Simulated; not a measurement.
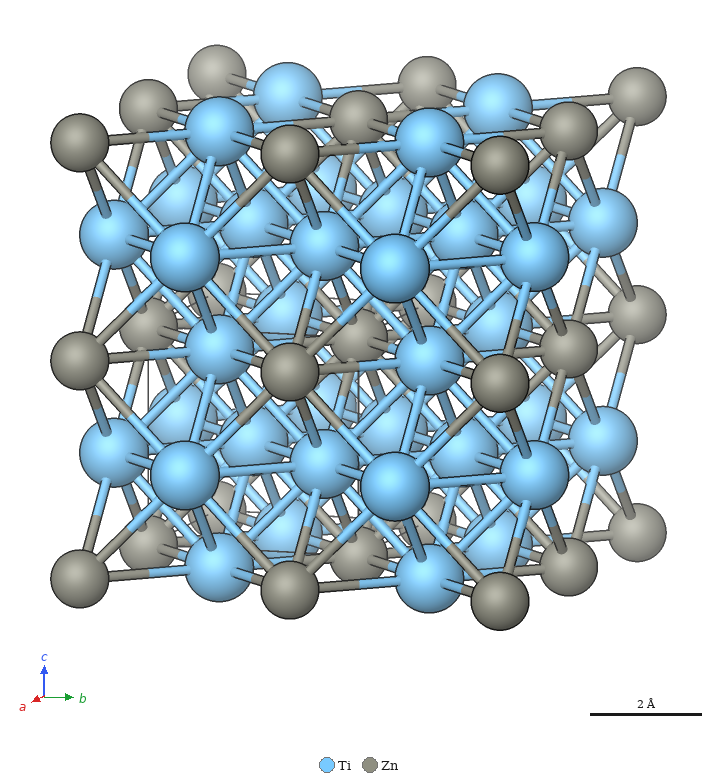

The structure as given in the input (ball-and-stick view of the cell of the calculation, repeated 2 × 2 × 2, seen slightly off an axis). Near neighbours in the crystal (not all of them lie inside the picture): Ti has 8 Ti at 2.83 Å and 4 Zn at 2.83 Å; Zn has 12 Ti at 2.83 Å.

## Run report: Ti₃Zn, single-point calculation

Ti₃Zn (Pm-3m, 4 atoms in the cell), computed with DFT PBEsol, scalar-relativistic, plane waves, PAW, no spin polarisation.

The structure derives from a Materials Project entry.

## Input file
```yaml
crystal:
  lattice:
    - [4.00375191, 0.0, 0.0]
    - [0.0, 4.00375191, 0.0]
    - [0.0, 0.0, 4.00375191]
  atoms:
    - { symbol: Ti, position: [0.0, 0.5, 0.5] }
    - { symbol: Ti, position: [0.5, 0.0, 0.5] }
    - { symbol: Ti, position: [0.5, 0.5, 0.0] }
    - { symbol: Zn, position: [0.0, 0.0, 0.0] }
basis:
  ecutwfc: 420
  fft_grid_basis: typed
kpoints:
  mp_grid: { grid: [8, 8, 8] }
hamiltonian:
  xc: pbesol
  pseudopotentials: { kind: paw }
scf:
  occupations: { method: gaussian, width: 0.05 }
output:
  forces: true
  stress: true
  eigenvalues: true
  bader: true
  write_density: true
  volumetric_format: npy
```

Hardware: 1 thread of Arm Neoverse N1, 98 GiB of memory available, shared host.

Command:
```bash
dft run input.yaml --threads 1 --pin off --max-ram 2560MiB --backend cpu --events-out ev --progress --plain --runs-dir out
```

## Output
```
Engine: dft, aarch64-unknown-linux-gnu
Pseudopotentials: kind: paw
Pseudopotential: Ti, paw, valence charge 12, recommended cutoff 420 eV (normal), Ti.paw
Pseudopotential: Zn, paw, valence charge 12, recommended cutoff 420 eV (normal), Zn.paw
Functional definition: PBEsol
  exchange = pbesol_x
  correlation = pbesol_c
Crystal: 4 atoms, lattice volume = 64.180 Å³
Basis set: ecut = 420 eV, 1237 PW (Γ), exchange–correlation on 54×54×54 points (8 copies of the dense FFT grid, shifted against one another)
Bands: 29, of which v1, the nominal top of the filled ones, is band 24 counted from 1 (23 counted from 0)
Symmetry: 48 space group operations
Space group: Pm-3m (ITA 221), of the structure as read, at distance tolerance 4.0e-5 Å
k-points: 35 of 512
Non-local potential: Ti, projectors of the file, l = 0: 3, l = 1: 2, l = 2: 3, l = 3: 1
Non-local potential: Zn, projectors of the file, l = 0: 2, l = 1: 2, l = 2: 3, l = 3: 1
PAW form: soft (Blöchl's): semilocal exchange-correlation on the pseudo side does not see the compensation charge
PAW frozen core: Ti, regenerated for the run's functional, and the local potential with it (the file was generated under x = pbe(κ = 0.804, μ = 0.2195149727645171), c = pbe(β = 0.06672455060314922))
PAW frozen core: Zn, regenerated for the run's functional, and the local potential with it (the file was generated under x = pbe(κ = 0.804, μ = 0.2195149727645171), c = pbe(β = 0.06672455060314922))
PAW one-centre angular grid: Ti, 590 points (default); XC on 64 Gauss nodes
PAW one-centre angular grid: Zn, 590 points (default); XC on 64 Gauss nodes
Initial density: superposition of atomic densities (neutral atoms: chi_scale 0, normalization atom), corrected by the library's trained network
Initial wavefunctions: pseudopotential atomic-orbital guess
Functional: x = pbesol(κ = 0.804, μ = 0.12345679012345678), c = pbesol(β = 0.046)
SCF iter   1: F=—  HF=-10703.118795 eV  |F-HF|=—  |Δ(HF+E_count)|=         —  Δρ=8.02e-3  dr2=4.88e-2  ethr=1.77e-3  ⟨swp⟩=4.3  Hψ=4003  notcnv=0
preconditioner: auto → Kerker (q_TF=auto, 2.599 Å⁻¹)  [metal: Δε(μ)=0.030 eV  Ē_g=5.103 eV  σ=0.050 eV  W_gap=0.32  n_scr=18 (ndim 8)  ℏωp=22.7 eV  f_vac=0.000  D(μ)=3.71/eV (n_scr^D=32)]
SCF iter   2: F=—  HF=-10703.106556 eV  |F-HF|=—  |Δ(HF+E_count)|=   1.22e-2  Δρ=3.20e-3  dr2=1.15e-2  ethr=1.02e-4  ⟨swp⟩=2.4  Hψ=1828  notcnv=0  defer=19
SCF iter   3: F=—  HF=-10703.103695 eV  |F-HF|=—  |Δ(HF+E_count)|=   2.86e-3  Δρ=1.21e-3  dr2=1.60e-3  ethr=2.41e-5  ⟨swp⟩=2.0  Hψ=1331  notcnv=0  defer=19
SCF iter   4: F=—  HF=-10703.103338 eV  |F-HF|=—  |Δ(HF+E_count)|=   3.57e-4  Δρ=1.01e-3  dr2=5.93e-4  ethr=3.33e-6  ⟨swp⟩=2.0  Hψ=1356  notcnv=0  defer=19
SCF iter   5: F=—  HF=-10703.103085 eV  |F-HF|=—  |Δ(HF+E_count)|=   2.53e-4  Δρ=1.81e-4  dr2=1.96e-5  ethr=1.23e-6  ⟨swp⟩=2.0  Hψ=1407  notcnv=0  defer=19
SCF iter   6: F=—  HF=-10703.103071 eV  |F-HF|=—  |Δ(HF+E_count)|=   1.38e-5  Δρ=3.44e-5  dr2=4.14e-7  ethr=4.08e-8  ⟨swp⟩=2.0  Hψ=1205  notcnv=0  defer=19
SCF iter   7: F=-10703.103071 eV  HF=-10703.103071 eV  |F-HF|=1.31e-9  |Δ(HF+E_count)|=   3.98e-8  Δρ=5.24e-6  dr2=1.15e-8  ethr=2.08e-10  ⟨swp⟩=7.0  Hψ=4120  notcnv=0
SCF 1 converged in 7 iterations: F = -10703.103071 eV  dr2 = 1.15e-8
  greatest PAW one-centre occupation: 0.999 electrons in one spin orbital (limit 2), on the Ti atom at site 1 (counted from 0), in its partial waves of l = 0
SCF converged after 7 iterations
Free energy (F): -10703.103071 eV
Harris-Foulkes:  -10703.103071 eV  (|F-HF|=1.31e-9)
Internal energy: -10703.097924 eV  (E = F + TS)
E sigma→0 (E₀):  -10703.100497 eV
Entropy (-TS):   -0.005148 eV (-1.287 meV/atom)
Fermi energy:    13.107713 eV
--- Per-component energies (eV) ---
  E_band       = -386.844541
  E_kinetic    = 950.685449
  E_local      = -3868.067194  (includes V_loc(G=0)·N_el)
  E_nonlocal   = 637.061612
  E_hartree    = 1605.138579
  E_xc         = -428.173685
  E_vxc        = -420.093813  (∫ρ·V_xc dr)
  E_paw        = -4851.944702  (= ΣΔE_a)
  E_vpaw       = -896.712123  (= ΣTr[D̂ρ^β])
  E_aug_tail   = 0.000008  (compensation charges beyond the density's cutoff)
  E_ewald      = -4749.013500
  E_core_change = 1.215508  (= ΣΔE_core)
  E_smearing   = -0.005148  (= −TS)
  E_closure    = -0.000000  (closes the sum)
  Σ components = -10703.103071   (vs F -10703.103071, Δ=0.00e0)
--- Forces (eV/Å), atoms counted from 1 ---
  atom   1  Ti     0.00000000     0.00000000    -0.00000000
  atom   2  Ti     0.00000000    -0.00000000    -0.00000000
  atom   3  Ti     0.00000000     0.00000000    -0.00000000
  atom   4  Zn     0.00000000     0.00000000    -0.00000000
  max |Σ_I F_I| component: 4.71e-29 eV/Å
--- Stress (GPa, compression-positive) ---
       -3.774232       0.000000       0.000000
        0.000000      -3.774232       0.000000
        0.000000       0.000000      -3.774232
  P = ⅓ Tr σ = -3.7742 GPa (-37.742 kbar)
--- Band table (eV; the first three rows and the last of 35) ---
  k-point 0: bands = ["-43.1990", "-43.0289", "-43.0289", "-19.7750", "-19.7750", "-19.7750", "-19.4442", "-19.4442", "-19.4442", "-19.1874", "-19.1874", "-19.1874", "5.7961", "6.3219", "6.3219", "6.4269", "6.4269", "6.4269", "9.9563", "12.1030", "12.1030", "12.2081", "12.2081", "12.2081", "15.1076", "15.1076", "15.1076", "15.2849", "15.2849"]
  k-point 1: bands = ["-43.1933", "-43.0346", "-43.0288", "-19.7624", "-19.7624", "-19.7565", "-19.4485", "-19.4485", "-19.4462", "-19.2114", "-19.1964", "-19.1964", "5.9592", "6.3351", "6.3478", "6.4310", "6.4363", "6.4363", "10.0494", "11.8768", "12.2301", "12.2301", "12.2320", "12.2445", "14.5002", "14.5002", "14.8123", "15.2065", "15.8022"]
  k-point 2: bands = ["-43.1773", "-43.0505", "-43.0286", "-19.7282", "-19.7282", "-19.7037", "-19.4623", "-19.4623", "-19.4509", "-19.2776", "-19.2184", "-19.2184", "6.3210", "6.3664", "6.4411", "6.4594", "6.4594", "6.5258", "10.1817", "11.2856", "12.2650", "12.2650", "12.3404", "12.5956", "14.0259", "14.0259", "14.4257", "15.0109", "15.7761"]
  k-point 34: bands = ["-43.0841", "-43.0841", "-43.0841", "-19.9318", "-19.7613", "-19.7613", "-19.7613", "-19.2531", "-19.2531", "-19.2531", "-19.1689", "-19.1689", "6.3562", "6.3562", "6.3562", "6.5834", "6.5834", "8.4310", "11.5175", "11.5175", "11.5175", "12.7904", "12.7904", "12.7904", "13.9291", "13.9291", "13.9291", "14.1278", "15.1964"]
--- Bader charges: 4 sites ---
  site symbol  charge [e]  shift [e]
     0     Ti      0.4602     0.0007
     1     Ti      0.4602     0.0007
     2     Ti      0.4602     0.0007
     3     Zn     -1.3805     0.0022
  estimated error of the sums over rays = 3.2e-4 e
```

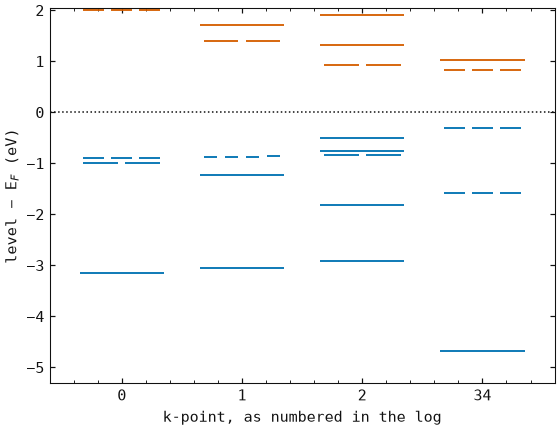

Kohn–Sham levels near the Fermi level (dotted) at the few k-points that the log prints; levels within 0.02 eV of each other stand side by side. The system is metallic on the full mesh.

## Key numbers

```csv
quantity,value
outcome,converged
space group (tolerance 0.01 Å),Pm-3m (221)
electrons treated,48
free energy,−10703.1031 eV
Fermi energy,13.108 eV
gap on the k-point mesh,none (metallic)
pressure,−3.77 GPa
largest force (length of the vector),under 0.001 eV/Å
wall time,33 s
peak memory,0.35 GiB
```
